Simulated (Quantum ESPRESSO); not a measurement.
# Neighbours in YPd₃, shell by shell

YPd₃, cubic, space group Pm3̄m (No. 221), a = 4.058 Å. Cell and atoms were relaxed with PBEsol in Quantum ESPRESSO.

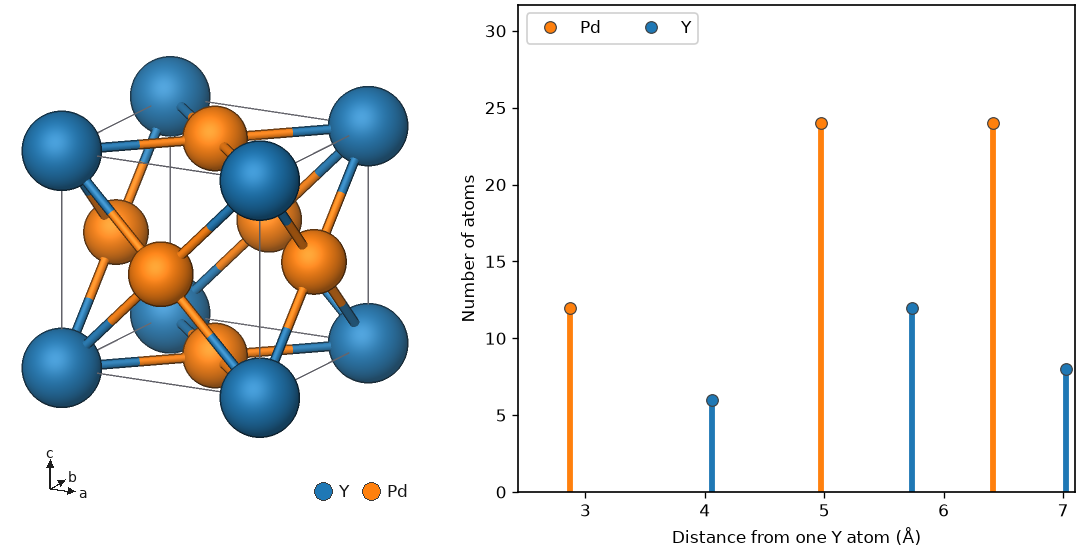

Counting outward from one Y, the atoms come in shells: 12 Pd at 2.87 Å, 6 Y at 4.06 Å, 24 Pd at 4.97 Å and 12 Y at 5.74 Å. These are the distances at which a pair distribution function of the crystal peaks. The nearest other Y atoms lie 4.06 Å away, 1.41 times as far as the first shell.

| distance (Å) | element | atoms |
| --- | --- | --- |
| 2.869 | Pd | 12 |
| 4.058 | Y | 6 |
| 4.970 | Pd | 24 |
| 5.739 | Y | 12 |
| 6.416 | Pd | 24 |
| 7.028 | Y | 8 |

Cost of the run (Quantum ESPRESSO's pw.x, cell relaxation, PBEsol, YPd3, 4 atoms, k-mesh 8×8×8, cutoff 544.2 eV): 38 s of wall time on 4 MPI ranks of Arm Neoverse V1, shared host.

[This study's Quantum ESPRESSO runs used version 7.5.]
